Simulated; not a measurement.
# TiHO (quartet): PBE, BLYP, r2SCAN, B97M-V, PBE0, B3LYP over vertical spin and charge gaps, def2-QZVPP

Aim: run TiHO (quartet) with these functionals over vertical spin and charge gaps, and hold them against the top wave-function level at the same points.

Computed with an electronic-structure code, Gaussian basis. Level: def2-QZVPP, all electrons in the functionals.

Plan: PBE, BLYP, r2SCAN, B97M-V, PBE0, B3LYP, at charge 0, quartet; charge 0, doublet; charge 0, sextet; charge 1, triplet; charge 1, quintet.

## 1. The system

The geometry is a PBE0/def2-TZVP stationary point (not a proven minimum).

3 atoms, charge 0, spin multiplicity 4.

Atoms are counted from 1 here; the program's logs count them from 0.

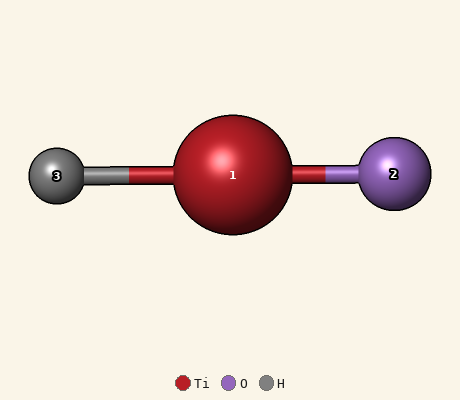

The geometry (titanium red, oxygen purple, hydrogen grey); atoms are numbered from 1 in the order of the file.

No dispersion term is added; B97M-V holds VV10 nonlocal correlation. B3LYP takes the VWN-RPA correlation.

The geometry shown and the zero of energy belong to the point charge 0, quartet. The yardstick, UCCSD(T), and other wave-function levels (R restricted, U unrestricted, valence and pair active spaces) come from earlier runs.

## 2. PBE, charge 0, quartet

in.yaml reads:

```yaml
crystal:
  periodic: [false, false, false]
  atoms:
    - {symbol: Ti, position_ang: [0.000000, 0.000000, -0.050233]}
    - {symbol: O, position_ang: [0.000000, 0.000000, -1.751733]}
    - {symbol: H, position_ang: [0.000000, 0.000000, 1.801967]}
basis:
  gaussian: {orbitals: "def2-QZVPP.json"}
magnetization: {spin_polarized: true, initial_magnetization: 3}
hamiltonian: {xc: {name: PBE}}
output: {orbitals: {seedname: orbitals}}
```

Started as:

```sh
$ dft run in.yaml --threads 2 --pin off --events-out ev --progress --plain --max-ram 24576MiB --backend cuda --devices 0, --max-vram 18GiB
```

Output, shortened:

```text
Functional definition: PBE
  name "PBE"
  cite "Perdew, Burke & Ernzerhof, Phys. Rev. Lett. 77, 3865 (1996) doi:10.1103/PhysRevLett.77.3865"
  parent pbe
[...]
712 factors; their error is unknown
[...]
mean field -25168.68242317 eV, -924.9320191059 hartree, gradient 2.1e-6 eV, S^2 3.755722; 17 other end points of the search recorded, 0 dependent functions left out
reference -25168.68247981 eV, -924.9320211874 hartree; 17, 14 occupied and 163, 166 virtual orbitals, 712 factors
Total energy: -25168.68247981 eV, -924.9320211874 hartree
```

Wall time 21 s (1 × H100 (card shared with other runs) with 2 threads of AMD EPYC 7R13, shared host); peak host memory 0.84 GiB.

From the report: ⟨S²⟩ of the determinant 3.756 (pure quartet: 3.75).

## 3. PBE, charge 0, doublet

Changes to in.yaml since step 2:

```diff
@@ -8,3 +8,3 @@
   gaussian: {orbitals: "def2-QZVPP.json"}
-magnetization: {spin_polarized: true, initial_magnetization: 3}
+magnetization: {spin_polarized: true, initial_magnetization: 1}
 hamiltonian: {xc: {name: PBE}}
```

The command is unchanged.

Output, shortened:

```text
Functional definition: PBE
  name "PBE"
  cite "Perdew, Burke & Ernzerhof, Phys. Rev. Lett. 77, 3865 (1996) doi:10.1103/PhysRevLett.77.3865"
  parent pbe
[...]
712 factors; their error is unknown
[...]
mean field -25170.82323463 eV, -925.0106924760 hartree, gradient 1.6e-5 eV, S^2 0.767496; 9 other end points of the search recorded, 0 dependent functions left out
reference -25170.82328634 eV, -925.0106943764 hartree; 16, 15 occupied and 164, 165 virtual orbitals, 712 factors
Total energy: -25170.82328634 eV, -925.0106943764 hartree
```

Run time: 9.5 s. Hardware: 1 × H100 (card shared with other runs) with 2 threads of AMD EPYC 7R13, shared host; peak host memory 0.83 GiB.

From the report: ⟨S²⟩ of the determinant 0.767 (pure doublet: 0.75).

From charge 0, quartet: -2.141 eV.

## 4. PBE, charge 0, sextet

Changes to in.yaml since step 3:

```diff
@@ -8,3 +8,3 @@
   gaussian: {orbitals: "def2-QZVPP.json"}
-magnetization: {spin_polarized: true, initial_magnetization: 1}
+magnetization: {spin_polarized: true, initial_magnetization: 5}
 hamiltonian: {xc: {name: PBE}}
```

Launched as before.

Output, shortened:

```text
Functional definition: PBE
  name "PBE"
  cite "Perdew, Burke & Ernzerhof, Phys. Rev. Lett. 77, 3865 (1996) doi:10.1103/PhysRevLett.77.3865"
  parent pbe
[...]
712 factors; their error is unknown
[...]
mean field -25164.45760631 eV, -924.7767599500 hartree, gradient 3.7e-6 eV, S^2 8.753132; 19 other end points of the search recorded, 0 dependent functions left out
reference -25164.45766862 eV, -924.7767622398 hartree; 18, 13 occupied and 162, 167 virtual orbitals, 712 factors
Total energy: -25164.45766862 eV, -924.7767622398 hartree
```

Wall time 17 s (1 × H100 (card shared with other runs) with 2 threads of AMD EPYC 7R13, shared host); peak host memory 0.86 GiB.

From the report: ⟨S²⟩ of the determinant 8.753 (pure sextet: 8.75).

From charge 0, quartet: +4.225 eV.

## 5. PBE, charge 1, triplet

Changes to in.yaml since step 4:

```diff
@@ -8,3 +8,4 @@
   gaussian: {orbitals: "def2-QZVPP.json"}
-magnetization: {spin_polarized: true, initial_magnetization: 5}
+total_charge: 1
+magnetization: {spin_polarized: true, initial_magnetization: 2}
 hamiltonian: {xc: {name: PBE}}
```

Same command.

Output, shortened:

```text
Functional definition: PBE
  name "PBE"
  cite "Perdew, Burke & Ernzerhof, Phys. Rev. Lett. 77, 3865 (1996) doi:10.1103/PhysRevLett.77.3865"
  parent pbe
[...]
712 factors; their error is unknown
[...]
mean field -25161.72327578 eV, -924.6762751562 hartree, gradient 4.3e-5 eV, S^2 2.007838; 6 other end points of the search recorded, 0 dependent functions left out
reference -25161.72331747 eV, -924.6762766884 hartree; 16, 14 occupied and 164, 166 virtual orbitals, 712 factors
Total energy: -25161.72331747 eV, -924.6762766884 hartree
```

It took 16 s on 1 × H100 (card shared with other runs) with 2 threads of AMD EPYC 7R13, shared host; peak host memory 0.82 GiB.

From the report: ⟨S²⟩ of the determinant 2.008 (pure triplet: 2.00).

From charge 0, quartet: +6.959 eV.

## 6. PBE, charge 1, quintet

Changes to in.yaml since step 5:

```diff
@@ -9,3 +9,3 @@
 total_charge: 1
-magnetization: {spin_polarized: true, initial_magnetization: 2}
+magnetization: {spin_polarized: true, initial_magnetization: 4}
 hamiltonian: {xc: {name: PBE}}
```

The command is unchanged.

Output, shortened:

```text
Functional definition: PBE
  name "PBE"
  cite "Perdew, Burke & Ernzerhof, Phys. Rev. Lett. 77, 3865 (1996) doi:10.1103/PhysRevLett.77.3865"
  parent pbe
[...]
712 factors; their error is unknown
[...]
mean field -25157.97410792 eV, -924.5384957789 hartree, gradient 4.4e-6 eV, S^2 6.003086; 21 other end points of the search recorded, 0 dependent functions left out
reference -25157.97415664 eV, -924.5384975690 hartree; 17, 13 occupied and 163, 167 virtual orbitals, 712 factors
Total energy: -25157.97415664 eV, -924.5384975690 hartree
```

It took 52 s on 1 × H100 (card shared with other runs) with 2 threads of AMD EPYC 7R13, shared host; peak host memory 0.85 GiB.

From the report: ⟨S²⟩ of the determinant 6.003 (pure quintet: 6.00).

From charge 0, quartet: +10.708 eV.

## 7. BLYP, charge 0, quartet

Changes to in.yaml since step 6:

```diff
@@ -8,5 +8,3 @@
   gaussian: {orbitals: "def2-QZVPP.json"}
-total_charge: 1
-magnetization: {spin_polarized: true, initial_magnetization: 4}
-hamiltonian: {xc: {name: PBE}}
-output: {orbitals: {seedname: orbitals}}
+magnetization: {spin_polarized: true, initial_magnetization: 3}
+hamiltonian: {xc: {name: BLYP}}
```

Same command.

Output, shortened:

```text
Functional definition: BLYP
  name "BLYP"
  cite "Becke, Phys. Rev. A 38, 3098 (1988) doi:10.1103/PhysRevA.38.3098"
  cite "Lee, Yang & Parr, Phys. Rev. B 37, 785 (1988) doi:10.1103/PhysRevB.37.785"
[...]
712 factors; their error is unknown
[...]
mean field -25177.61387067 eV, -925.2602437473 hartree, gradient 6.3e-6 eV, S^2 3.754837; 16 other end points of the search recorded, 0 dependent functions left out
reference -25177.61417153 eV, -925.2602548038 hartree; 17, 14 occupied and 163, 166 virtual orbitals, 712 factors
Total energy: -25177.61417153 eV, -925.2602548038 hartree
```

Run time: 26 s. Hardware: 1 × H100 (card shared with other runs) with 2 threads of AMD EPYC 7R13, shared host; peak host memory 0.84 GiB.

From the report: ⟨S²⟩ of the determinant 3.755 (pure quartet: 3.75).

## 8. BLYP, charge 0, doublet

Changes to in.yaml since step 7:

```diff
@@ -8,3 +8,3 @@
   gaussian: {orbitals: "def2-QZVPP.json"}
-magnetization: {spin_polarized: true, initial_magnetization: 3}
+magnetization: {spin_polarized: true, initial_magnetization: 1}
 hamiltonian: {xc: {name: BLYP}}
```

Same command.

Output, shortened:

```text
Functional definition: BLYP
  name "BLYP"
  cite "Becke, Phys. Rev. A 38, 3098 (1988) doi:10.1103/PhysRevA.38.3098"
  cite "Lee, Yang & Parr, Phys. Rev. B 37, 785 (1988) doi:10.1103/PhysRevB.37.785"
[...]
712 factors; their error is unknown
[...]
mean field -25179.74369422 eV, -925.3385133193 hartree, gradient 2.4e-5 eV, S^2 0.763156; 5 other end points of the search recorded, 0 dependent functions left out
reference -25179.74399551 eV, -925.3385243914 hartree; 16, 15 occupied and 164, 165 virtual orbitals, 712 factors
Total energy: -25179.74399551 eV, -925.3385243914 hartree
```

Run time: 14 s. Hardware: 1 × H100 (card shared with other runs) with 2 threads of AMD EPYC 7R13, shared host; peak host memory 0.82 GiB.

From the report: ⟨S²⟩ of the determinant 0.763 (pure doublet: 0.75).

From charge 0, quartet: -2.130 eV.

## 9. BLYP, charge 0, sextet

Changes to in.yaml since step 8:

```diff
@@ -8,3 +8,3 @@
   gaussian: {orbitals: "def2-QZVPP.json"}
-magnetization: {spin_polarized: true, initial_magnetization: 1}
+magnetization: {spin_polarized: true, initial_magnetization: 5}
 hamiltonian: {xc: {name: BLYP}}
```

Same command.

Output, shortened:

```text
Functional definition: BLYP
  name "BLYP"
  cite "Becke, Phys. Rev. A 38, 3098 (1988) doi:10.1103/PhysRevA.38.3098"
  cite "Lee, Yang & Parr, Phys. Rev. B 37, 785 (1988) doi:10.1103/PhysRevB.37.785"
[...]
712 factors; their error is unknown
[...]
mean field -25173.22244651 eV, -925.0988618863 hartree, gradient 2.8e-6 eV, S^2 8.753740; 21 other end points of the search recorded, 0 dependent functions left out
reference -25173.22275011 eV, -925.0988730435 hartree; 18, 13 occupied and 162, 167 virtual orbitals, 712 factors
Total energy: -25173.22275011 eV, -925.0988730435 hartree
```

It took 18 s on 1 × H100 (card shared with other runs) with 2 threads of AMD EPYC 7R13, shared host; peak host memory 0.86 GiB.

From the report: ⟨S²⟩ of the determinant 8.754 (pure sextet: 8.75).

From charge 0, quartet: +4.391 eV.

## 10. BLYP, charge 1, triplet

Changes to in.yaml since step 9:

```diff
@@ -8,3 +8,4 @@
   gaussian: {orbitals: "def2-QZVPP.json"}
-magnetization: {spin_polarized: true, initial_magnetization: 5}
+total_charge: 1
+magnetization: {spin_polarized: true, initial_magnetization: 2}
 hamiltonian: {xc: {name: BLYP}}
```

The command is unchanged.

Output, shortened:

```text
Functional definition: BLYP
  name "BLYP"
  cite "Becke, Phys. Rev. A 38, 3098 (1988) doi:10.1103/PhysRevA.38.3098"
  cite "Lee, Yang & Parr, Phys. Rev. B 37, 785 (1988) doi:10.1103/PhysRevB.37.785"
[...]
712 factors; their error is unknown
[...]
mean field -25170.66373035 eV, -925.0048308018 hartree, gradient 9.1e-6 eV, S^2 2.006068; 11 other end points of the search recorded, 0 dependent functions left out
reference -25170.66401754 eV, -925.0048413558 hartree; 16, 14 occupied and 164, 166 virtual orbitals, 712 factors
Total energy: -25170.66401754 eV, -925.0048413558 hartree
```

Run time: 30 s. Hardware: 1 × H100 (card shared with other runs) with 2 threads of AMD EPYC 7R13, shared host; peak host memory 0.82 GiB.

From the report: ⟨S²⟩ of the determinant 2.006 (pure triplet: 2.00).

From charge 0, quartet: +6.950 eV.

## 11. BLYP, charge 1, quintet

Changes to in.yaml since step 10:

```diff
@@ -9,3 +9,3 @@
 total_charge: 1
-magnetization: {spin_polarized: true, initial_magnetization: 2}
+magnetization: {spin_polarized: true, initial_magnetization: 4}
 hamiltonian: {xc: {name: BLYP}}
```

Same command.

Output, shortened:

```text
Functional definition: BLYP
  name "BLYP"
  cite "Becke, Phys. Rev. A 38, 3098 (1988) doi:10.1103/PhysRevA.38.3098"
  cite "Lee, Yang & Parr, Phys. Rev. B 37, 785 (1988) doi:10.1103/PhysRevB.37.785"
[...]
712 factors; their error is unknown
[...]
mean field -25166.85662001 eV, -924.8649220771 hartree, gradient 2.6e-6 eV, S^2 6.003422; 11 other end points of the search recorded, 0 dependent functions left out
reference -25166.85691343 eV, -924.8649328601 hartree; 17, 13 occupied and 163, 167 virtual orbitals, 712 factors
Total energy: -25166.85691343 eV, -924.8649328601 hartree
```

It took 33 s on 1 × H100 (card shared with other runs) with 2 threads of AMD EPYC 7R13, shared host; peak host memory 0.83 GiB.

From the report: ⟨S²⟩ of the determinant 6.003 (pure quintet: 6.00).

From charge 0, quartet: +10.757 eV.

## 12. r2SCAN, charge 0, quartet

Changes to in.yaml since step 11:

```diff
@@ -8,4 +8,3 @@
   gaussian: {orbitals: "def2-QZVPP.json"}
-total_charge: 1
-magnetization: {spin_polarized: true, initial_magnetization: 4}
-hamiltonian: {xc: {name: BLYP}}
+magnetization: {spin_polarized: true, initial_magnetization: 3}
+hamiltonian: {xc: {name: r2SCAN}}
```

Same command.

Output, shortened:

```text
Functional definition: r2SCAN
  name "r2SCAN"
  cite "Furness, Kaplan, Ning, Perdew & Sun, J. Phys. Chem. Lett. 11, 8208 (2020) doi:10.1021/acs.jpclett.0c02405"
  cite "Furness, Kaplan, Ning, Perdew & Sun, J. Phys. Chem. Lett. 11, 9248 (2020) doi:10.1021/acs.jpclett.0c03077"
  parent r2scan
[...]
712 factors; their error is unknown
[...]
mean field -25174.88800163 eV, -925.1600699079 hartree, gradient 1.7e-6 eV, S^2 3.760402; 11 other end points of the search recorded, 0 dependent functions left out
reference -25174.88802692 eV, -925.1600708371 hartree; 17, 14 occupied and 163, 166 virtual orbitals, 712 factors
Total energy: -25174.88802692 eV, -925.1600708371 hartree
```

It took 21 s on 1 × H100 (card shared with other runs) with 2 threads of AMD EPYC 7R13, shared host; peak host memory 0.87 GiB.

From the report: ⟨S²⟩ of the determinant 3.760 (pure quartet: 3.75).

## 13. r2SCAN, charge 0, doublet

Changes to in.yaml since step 12:

```diff
@@ -8,3 +8,3 @@
   gaussian: {orbitals: "def2-QZVPP.json"}
-magnetization: {spin_polarized: true, initial_magnetization: 3}
+magnetization: {spin_polarized: true, initial_magnetization: 1}
 hamiltonian: {xc: {name: r2SCAN}}
```

Launched as before.

Output, shortened:

```text
Functional definition: r2SCAN
  name "r2SCAN"
  cite "Furness, Kaplan, Ning, Perdew & Sun, J. Phys. Chem. Lett. 11, 8208 (2020) doi:10.1021/acs.jpclett.0c02405"
  cite "Furness, Kaplan, Ning, Perdew & Sun, J. Phys. Chem. Lett. 11, 9248 (2020) doi:10.1021/acs.jpclett.0c03077"
  parent r2scan
[...]
712 factors; their error is unknown
[...]
mean field -25176.95467622 eV, -925.2360187984 hartree, gradient 1.3e-5 eV, S^2 0.782797; 3 other end points of the search recorded, 0 dependent functions left out
reference -25176.95470015 eV, -925.2360196777 hartree; 16, 15 occupied and 164, 165 virtual orbitals, 712 factors
Total energy: -25176.95470015 eV, -925.2360196777 hartree
```

Run time: 7 s. Hardware: 1 × H100 (card shared with other runs) with 2 threads of AMD EPYC 7R13, shared host; peak host memory 0.85 GiB.

From the report: ⟨S²⟩ of the determinant 0.783 (pure doublet: 0.75).

From charge 0, quartet: -2.067 eV.

## 14. r2SCAN, charge 0, sextet

Changes to in.yaml since step 13:

```diff
@@ -8,3 +8,3 @@
   gaussian: {orbitals: "def2-QZVPP.json"}
-magnetization: {spin_polarized: true, initial_magnetization: 1}
+magnetization: {spin_polarized: true, initial_magnetization: 5}
 hamiltonian: {xc: {name: r2SCAN}}
```

Launched as before.

Output, shortened:

```text
Functional definition: r2SCAN
  name "r2SCAN"
  cite "Furness, Kaplan, Ning, Perdew & Sun, J. Phys. Chem. Lett. 11, 8208 (2020) doi:10.1021/acs.jpclett.0c02405"
  cite "Furness, Kaplan, Ning, Perdew & Sun, J. Phys. Chem. Lett. 11, 9248 (2020) doi:10.1021/acs.jpclett.0c03077"
  parent r2scan
[...]
712 factors; their error is unknown
[...]
mean field -25171.05567894 eV, -925.0192346467 hartree, gradient 2.5e-6 eV, S^2 8.755440; 14 other end points of the search recorded, 0 dependent functions left out
reference -25171.05570770 eV, -925.0192357035 hartree; 18, 13 occupied and 162, 167 virtual orbitals, 712 factors
Total energy: -25171.05570770 eV, -925.0192357035 hartree
```

Run time: 22 s. Hardware: 1 × H100 (card shared with other runs) with 2 threads of AMD EPYC 7R13, shared host; peak host memory 0.86 GiB.

From the report: ⟨S²⟩ of the determinant 8.755 (pure sextet: 8.75).

From charge 0, quartet: +3.832 eV.

## 15. r2SCAN, charge 1, triplet

Changes to in.yaml since step 14:

```diff
@@ -8,3 +8,4 @@
   gaussian: {orbitals: "def2-QZVPP.json"}
-magnetization: {spin_polarized: true, initial_magnetization: 5}
+total_charge: 1
+magnetization: {spin_polarized: true, initial_magnetization: 2}
 hamiltonian: {xc: {name: r2SCAN}}
```

The command is unchanged.

Output, shortened:

```text
Functional definition: r2SCAN
  name "r2SCAN"
  cite "Furness, Kaplan, Ning, Perdew & Sun, J. Phys. Chem. Lett. 11, 8208 (2020) doi:10.1021/acs.jpclett.0c02405"
  cite "Furness, Kaplan, Ning, Perdew & Sun, J. Phys. Chem. Lett. 11, 9248 (2020) doi:10.1021/acs.jpclett.0c03077"
  parent r2scan
[...]
712 factors; their error is unknown
[...]
mean field -25167.85422355 eV, -924.9015833313 hartree, gradient 3.8e-5 eV, S^2 2.017515; 3 other end points of the search recorded, 0 dependent functions left out
reference -25167.85423717 eV, -924.9015838316 hartree; 16, 14 occupied and 164, 166 virtual orbitals, 712 factors
Total energy: -25167.85423717 eV, -924.9015838316 hartree
```

Run time: 12 s. Hardware: 1 × H100 (card shared with other runs) with 2 threads of AMD EPYC 7R13, shared host; peak host memory 0.84 GiB.

From the report: ⟨S²⟩ of the determinant 2.018 (pure triplet: 2.00).

From charge 0, quartet: +7.034 eV.

## 16. r2SCAN, charge 1, quintet

Changes to in.yaml since step 15:

```diff
@@ -9,3 +9,3 @@
 total_charge: 1
-magnetization: {spin_polarized: true, initial_magnetization: 2}
+magnetization: {spin_polarized: true, initial_magnetization: 4}
 hamiltonian: {xc: {name: r2SCAN}}
```

Same command.

Output, shortened:

```text
Functional definition: r2SCAN
  name "r2SCAN"
  cite "Furness, Kaplan, Ning, Perdew & Sun, J. Phys. Chem. Lett. 11, 8208 (2020) doi:10.1021/acs.jpclett.0c02405"
  cite "Furness, Kaplan, Ning, Perdew & Sun, J. Phys. Chem. Lett. 11, 9248 (2020) doi:10.1021/acs.jpclett.0c03077"
  parent r2scan
[...]
712 factors; their error is unknown
[...]
mean field -25164.54347291 eV, -924.7799154891 hartree, gradient 2.1e-6 eV, S^2 6.005647; 32 other end points of the search recorded, 0 dependent functions left out
reference -25164.54348995 eV, -924.7799161153 hartree; 17, 13 occupied and 163, 167 virtual orbitals, 712 factors
Total energy: -25164.54348995 eV, -924.7799161153 hartree
```

Wall time 90 s (1 × H100 (card shared with other runs) with 2 threads of AMD EPYC 7R13, shared host); peak host memory 0.87 GiB.

From the report: ⟨S²⟩ of the determinant 6.006 (pure quintet: 6.00).

From charge 0, quartet: +10.345 eV.

## 17. B97M-V, charge 0, quartet

Changes to in.yaml since step 16:

```diff
@@ -8,4 +8,3 @@
   gaussian: {orbitals: "def2-QZVPP.json"}
-total_charge: 1
-magnetization: {spin_polarized: true, initial_magnetization: 4}
-hamiltonian: {xc: {name: r2SCAN}}
+magnetization: {spin_polarized: true, initial_magnetization: 3}
+hamiltonian: {xc: {name: B97M-V}}
```

The command is unchanged.

Output, shortened:

```text
Functional definition: B97M-V
  name "B97M-V"
  cite "Mardirossian & Head-Gordon, J. Chem. Phys. 142, 074111 (2015) doi:10.1063/1.4907719"
  cite "Becke, J. Chem. Phys. 107, 8554 (1997) doi:10.1063/1.475007"
  cite "Vydrov & Van Voorhis, J. Chem. Phys. 133, 244103 (2010) doi:10.1063/1.3521275"
  # Of w^i u^j: cxij and so on, Table III.
[...]
  gx(w, u) = cx00 + cx01*u + cx02*u^2 + (cx10 + cx11*u)*w
[...]
  gos(w, u) = cos00 + cos01*u + cos03*u^3 + cos10*w + cos32*w^3*u^2
[...]
      + integral(e_c_pw_mod_opposite_spin*gos(b97_w_opposite, b97_u_opposite)) + vv10(b, c)
712 factors; their error is unknown
[...]
mean field -25170.18471106 eV, -924.9872271673 hartree, gradient 3.9e-5 eV, S^2 3.756983; 13 other end points of the search recorded, 0 dependent functions left out
reference -25170.18479088 eV, -924.9872301008 hartree; 17, 14 occupied and 163, 166 virtual orbitals, 712 factors
Total energy: -25170.18479088 eV, -924.9872301008 hartree
```

Wall time 35 s (1 × H100 (card shared with other runs) with 2 threads of AMD EPYC 7R13, shared host); peak host memory 0.95 GiB.

From the report: ⟨S²⟩ of the determinant 3.757 (pure quartet: 3.75).

## 18. B97M-V, charge 0, doublet

Changes to in.yaml since step 17:

```diff
@@ -8,3 +8,3 @@
   gaussian: {orbitals: "def2-QZVPP.json"}
-magnetization: {spin_polarized: true, initial_magnetization: 3}
+magnetization: {spin_polarized: true, initial_magnetization: 1}
 hamiltonian: {xc: {name: B97M-V}}
```

Same command.

Output, shortened:

```text
Functional definition: B97M-V
  name "B97M-V"
  cite "Mardirossian & Head-Gordon, J. Chem. Phys. 142, 074111 (2015) doi:10.1063/1.4907719"
  cite "Becke, J. Chem. Phys. 107, 8554 (1997) doi:10.1063/1.475007"
  cite "Vydrov & Van Voorhis, J. Chem. Phys. 133, 244103 (2010) doi:10.1063/1.3521275"
  # Of w^i u^j: cxij and so on, Table III.
[...]
  gx(w, u) = cx00 + cx01*u + cx02*u^2 + (cx10 + cx11*u)*w
[...]
  gos(w, u) = cos00 + cos01*u + cos03*u^3 + cos10*w + cos32*w^3*u^2
[...]
      + integral(e_c_pw_mod_opposite_spin*gos(b97_w_opposite, b97_u_opposite)) + vv10(b, c)
712 factors; their error is unknown
[...]
mean field -25172.38821986 eV, -925.0682046222 hartree, gradient 6.3e-5 eV, S^2 0.784663; 2 other end points of the search recorded, 0 dependent functions left out
reference -25172.38829719 eV, -925.0682074643 hartree; 16, 15 occupied and 164, 165 virtual orbitals, 712 factors
Total energy: -25172.38829719 eV, -925.0682074643 hartree
```

Wall time 9 s (1 × H100 (card shared with other runs) with 2 threads of AMD EPYC 7R13, shared host); peak host memory 0.93 GiB.

From the report: ⟨S²⟩ of the determinant 0.785 (pure doublet: 0.75).

From charge 0, quartet: -2.204 eV.

[end of part 1 of 2]
